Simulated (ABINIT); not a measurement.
## Positron calculation of LaS (part 1 of 2)

The run: positron calculation of LaS (2 atoms in the cell). Method and program: Kohn-Sham DFT of a periodic cell, LDA, JTH PAW LDA v2.0, no spin polarisation (ABINIT 10.8.3).

The structure derives from an entry of the Crystallography Open Database.

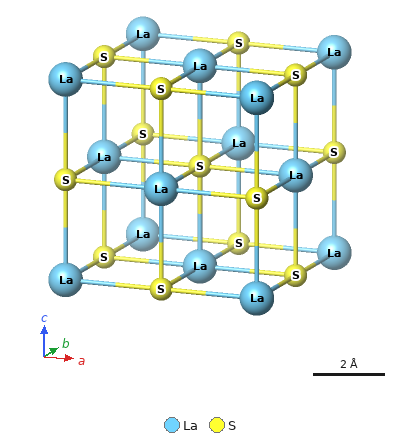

**Figure 1.** The input geometry (ball-and-stick view of the cell 4 times as large as that of the calculation, set on its symmetry axes, seen slightly off an axis). Near neighbours in the crystal (not all of them lie inside the picture): La has 6 S at 2.93 Å; S has 6 La at 2.93 Å.

Input file:
```
ndtset 2

pp_dirpath "./"
pseudos "La.LDA_PW-JTH.xml, S.LDA_PW-JTH.xml"

acell 7.8223381729 7.8223381729 7.8223381729
rprim
     0.0000000000     0.7071067812     0.7071067812
     0.7071067812     0.0000000000     0.7071067812
     0.7071067812     0.7071067812     0.0000000000
ntypat 2
znucl 57 16
natom 2
typat 1 2
xred
            0.0            0.0            0.0
            1/2            1/2            1/2

ecut 15.0
pawecutdg 30.0

ixc 7

nstep 80

iomode 3
prteig 0
prtebands 0
prtwf 0

kptopt1 1
ngkpt1 6 6 6
nshiftk1 1
shiftk1 0.0 0.0 0.0
nband1 16
occopt1 3
tsmear1 0.05 eV
tolvrs1 1.0e-10
prtden1 1

positron2 1
ixcpositron2 11
getden2 1
kptopt2 0
nkpt2 1
kpt2 0.0 0.0 0.0
nband2 1
occopt2 2
occ2 1.0
posocc2 1.0
toldfe2 1.0e-9
optforces2 0
optstress2 0
prtden2 0
```

Command:
```bash
abinit run.abi > log 2>&1
```

Log:
```
.Version 10.8.3 of ABINIT
 DATASET    1 : space group Fm -3 m (#225); Bravais cF (face-center cubic)
================================================================================
 Values of the parameters that define the memory need for DATASET  1.
     intxc =       0    ionmov =       0      iscf =      17    lmnmax =      32
     lnmax =       8     mgfft =      30  mpssoang =       4    mqgrid =    3001
     natom =       2  nloc_mem =       2    nspden =       1   nspinor =       1
    nsppol =       1      nsym =      48    n1xccc =       1    ntypat =       2
    occopt =       3   xclevel =       1
       mpw =         955          nfft =       27000          nkpt =          16
 PAW method is used; the additional fine FFT grid is defined by:
   mgfftf=        40    nfftf =     64000
================================================================================
================================================================================

 DATASET    2 : space group Fm -3 m (#225); Bravais cF (face-center cubic)
================================================================================
 Values of the parameters that define the memory need for DATASET  2.
     intxc =       0    ionmov =       0      iscf =      17    lmnmax =      32
     lnmax =       8     mgfft =      30  mpssoang =       4    mqgrid =    3001
     natom =       2  nloc_mem =       2    nspden =       1   nspinor =       1
    nsppol =       1      nsym =      48    n1xccc =       1    ntypat =       2
    occopt =       2   xclevel =       1
       mpw =         471          nfft =       27000          nkpt =           1
 PAW method is used; the additional fine FFT grid is defined by:
   mgfftf=        40    nfftf =     64000
================================================================================
================================================================================

--------------------------------------------------------------------------------
------------- Echo of variables that govern the present computation ------------
--------------------------------------------------------------------------------
 -outvars: echo values of preprocessed input variables --------
            acell      7.8223381729E+00  7.8223381729E+00  7.8223381729E+00 Bohr
              amu      1.38905500E+02  3.20660000E+01
             ecut      1.50000000E+01 Hartree
           getden1          0
           getden2          1
              ixc           7
      ixcpositron1          1
      ixcpositron2         11
           jdtset        1    2
           kptopt1          1
           kptopt2          0
         kptrlatt        6    0    0      0    6    0      0    0    6
          kptrlen1     4.69340290E+01
          kptrlen2     3.00000000E+01
            natom           2
            nband1         16
            nband2          1
           ndtset           2
            ngfft          30      30      30
          ngfftdg          40      40      40
             nkpt1         16
             nkpt2          1
            nstep          80
             nsym          48
           ntypat           2
           occopt1          3
           occopt2          2
        optforces1          2
        optforces2          0
        optstress1          1
        optstress2          0
        pawecutdg      3.00000000E+01 Hartree
         positron1          0
         positron2          1
           prtden1          1
           prtden2          0
        prtebands           0
           prteig           0
            prtwf           0
            rprim      0.0000000000E+00  7.0710678120E-01  7.0710678120E-01
                       7.0710678120E-01  0.0000000000E+00  7.0710678120E-01
                       7.0710678120E-01  7.0710678120E-01  0.0000000000E+00
           shiftk1     0.00000000E+00  0.00000000E+00  0.00000000E+00
           shiftk2     5.00000000E-01  5.00000000E-01  5.00000000E-01
          spgroup         225
           toldfe1     0.00000000E+00 Hartree
           toldfe2     1.00000000E-09 Hartree
           tolvrs1     1.00000000E-10
           tolvrs2     0.00000000E+00
           tsmear1     1.83746611E-03 Hartree
           tsmear2     1.00000000E-02 Hartree
            typat      1  2
           useylm           1
           xangst      0.0000000000E+00  0.0000000000E+00  0.0000000000E+00
                       2.9269999981E+00  2.9269999981E+00  2.9269999981E+00
            xcart      0.0000000000E+00  0.0000000000E+00  0.0000000000E+00
                       5.5312283669E+00  5.5312283669E+00  5.5312283669E+00
             xred      0.0000000000E+00  0.0000000000E+00  0.0000000000E+00
                       5.0000000000E-01  5.0000000000E-01  5.0000000000E-01
            znucl       57.00000   16.00000

================================================================================

 chkinp: Checking input parameters for consistency, jdtset=   1.

 chkinp: Checking input parameters for consistency, jdtset=   2.

================================================================================
== DATASET  1 ==================================================================

--- !DatasetInfo
iteration_state: {dtset: 1, }
dimensions: {natom: 2, nkpt: 16, mband: 16, nsppol: 1, nspinor: 1, nspden: 1, mpw: 955, }
cutoff_energies: {ecut:  15.0, pawecutdg:  30.0, }
electrons: {nelect:   1.70000000E+01, charge:   0.00000000E+00, occopt:   3.00000000E+00, tsmear:   1.83746611E-03, }
meta: {optdriver: 0, ionmov: 0, optcell: 0, iscf: 17, paral_kgb: 0, }
...

 Exchange-correlation functional for the present dataset will be:
  LDA: Perdew-Wang 92 LSD fit to Ceperley-Alder data - ixc=7
  J.P.Perdew and Y.Wang, PRB 45, 13244 (1992)

 Real(R)+Recip(G) space primitive vectors, cartesian coordinates (Bohr,Bohr^-1):
 R(1)=  0.0000000  5.5312284  5.5312284  G(1)= -0.0903958  0.0903958  0.0903958
 R(2)=  5.5312284  0.0000000  5.5312284  G(2)=  0.0903958 -0.0903958  0.0903958
 R(3)=  5.5312284  5.5312284  0.0000000  G(3)=  0.0903958  0.0903958 -0.0903958
 Unit cell volume ucvol=  3.3845019E+02 bohr^3
 Angles (23,13,12)=  6.00000000E+01  6.00000000E+01  6.00000000E+01 degrees

 Coarse grid specifications (used for wave-functions):

 getcut: wavevector=  0.0000  0.0000  0.0000  ngfft=  30  30  30
         ecut(hartree)=     15.000   => boxcut(ratio)=   2.20220

 getcut : COMMENT -
  Note that boxcut > 2.2 ; recall that boxcut=Gcut(box)/Gcut(sphere) = 2
  is sufficient for exact treatment of convolution.
  Such a large boxcut is a waste : you could raise ecut
  e.g. ecut=   18.186249 Hartrees makes boxcut=2

 Fine grid specifications (used for densities):

 getcut: wavevector=  0.0000  0.0000  0.0000  ngfft=  40  40  40
         ecut(hartree)=     30.000   => boxcut(ratio)=   2.07395

--- Pseudopotential description ------------------------------------------------
- pspini: atom type   1  psp file is ./La.LDA_PW-JTH.xml
 Pseudopotential format is: paw10
 basis_size (lnmax)=  8 (lmn_size= 32), orbitals=   0   0   1   1   2   2   3   3
 Spheres core radius: rc_sph= 2.51647158
 Shapefunction is SIN type: shapef(r)=[sin(pi*r/rshp)/(pi*r/rshp)]**2
 Radius for shape functions =  1.95079210
 Compensation charge density is not taken into account in XC energy/potential

- pspini: atom type   2  psp file is ./S.LDA_PW-JTH.xml
 Pseudopotential format is: paw10
 basis_size (lnmax)=  4 (lmn_size=  8), orbitals=   0   0   1   1
 Spheres core radius: rc_sph= 1.90380259
 Shapefunction is SIN type: shapef(r)=[sin(pi*r/rshp)/(pi*r/rshp)]**2
 Radius for shape functions =  1.40128485
 Compensation charge density is not taken into account in XC energy/potential

   1.13360276E+03                                ecore*ucvol(ha*bohr**3)
--------------------------------------------------------------------------------

================================================================================

--- !BeginCycle
iteration_state: {dtset: 1, }
solver: {iscf: 17, nstep: 80, nline: 4, wfoptalg: 10, }
tolerances: {tolvrs: 1.00E-10, }
...

     iter   Etot(hartree)      deltaE(h)  residm     nres2
 ETOT  1  -42.650285335377    -4.265E+01 2.630E-01 9.094E-01
 ETOT  2  -42.718632872297    -6.835E-02 1.363E-02 1.909E-01
 ETOT  3  -42.718147405104     4.855E-04 1.839E-03 3.552E-02
 ETOT  4  -42.718050467617     9.694E-05 8.748E-04 9.383E-04
 ETOT  5  -42.718054419965    -3.952E-06 3.241E-04 3.986E-05
 ETOT  6  -42.718054492645    -7.268E-08 5.003E-04 3.406E-06
 ETOT  7  -42.718054500614    -7.969E-09 1.650E-04 4.507E-07
 ETOT  8  -42.718054502455    -1.842E-09 2.603E-04 4.664E-08
 ETOT  9  -42.718054502346     1.093E-10 9.533E-05 1.078E-09
 ETOT 10  -42.718054502360    -1.391E-11 1.228E-04 1.744E-10
 ETOT 11  -42.718054502358     1.435E-12 4.508E-05 7.959E-13

 At SCF step   11       nres2   =  7.96E-13 < tolvrs=  1.00E-10 =>converged.

 Cartesian components of stress tensor (hartree/bohr^3)
  sigma(1 1)=  1.25656965E-04  sigma(3 2)=  0.00000000E+00
  sigma(2 2)=  1.25656965E-04  sigma(3 1)=  0.00000000E+00
  sigma(3 3)=  1.25656965E-04  sigma(2 1)=  0.00000000E+00

--- !ResultsGS
iteration_state: {dtset: 1, }
comment   : Summary of ground state results
lattice_vectors:
- [  0.0000000,   5.5312284,   5.5312284, ]
- [  5.5312284,   0.0000000,   5.5312284, ]
- [  5.5312284,   5.5312284,   0.0000000, ]
lattice_lengths: [   7.82234,    7.82234,    7.82234, ]
lattice_angles: [ 60.000,  60.000,  60.000, ] # degrees, (23, 13, 12)
lattice_volume:   3.3845019E+02
convergence: {deltae:  1.435E-12, res2:  7.959E-13, residm:  4.508E-05, diffor: null, }
etotal    :  -4.27180545E+01
entropy   :   0.00000000E+00
fermie    :   2.33047869E-01
cartesian_stress_tensor: # hartree/bohr^3
- [  1.25656965E-04,   0.00000000E+00,   0.00000000E+00, ]
- [  0.00000000E+00,   1.25656965E-04,   0.00000000E+00, ]
- [  0.00000000E+00,   0.00000000E+00,   1.25656965E-04, ]
pressure_GPa:  -3.6970E+00
xred      :
- [  0.0000E+00,   0.0000E+00,   0.0000E+00, La]
- [  5.0000E-01,   5.0000E-01,   5.0000E-01,  S]
cartesian_forces: # hartree/bohr
- [ -0.00000000E+00,  -0.00000000E+00,  -0.00000000E+00, ]
- [ -0.00000000E+00,  -0.00000000E+00,  -0.00000000E+00, ]
force_length_stats: {min:   0.00000000E+00, max:   0.00000000E+00, mean:   0.00000000E+00, }
...

 Integrated electronic density in atomic spheres:
 ------------------------------------------------
 Atom  Sphere_radius  Integrated_density
    1        2.51647          7.94765554
    2        1.90380          3.58553287

================================================================================

 ----iterations are completed or convergence reached----

 Mean square residual over all n,k,spin=   47.262E-08; max=  45.076E-06
 reduced coordinates (array xred) for    2 atoms
       0.000000000000      0.000000000000      0.000000000000
       0.500000000000      0.500000000000      0.500000000000
 rms dE/dt=  0.0000E+00; max dE/dt=  0.0000E+00; dE/dt below (all hartree)
    1       0.000000000000      0.000000000000      0.000000000000
    2       0.000000000000      0.000000000000      0.000000000000

 cartesian coordinates (angstrom) at end:
    1      0.00000000000000     0.00000000000000     0.00000000000000
    2      2.92699999807651     2.92699999807651     2.92699999807651

 cartesian forces (hartree/bohr) at end:
    1     -0.00000000000000    -0.00000000000000    -0.00000000000000
    2     -0.00000000000000    -0.00000000000000    -0.00000000000000
 frms,max,avg= 0.0000000E+00 0.0000000E+00   0.000E+00  0.000E+00  0.000E+00 h/b
```
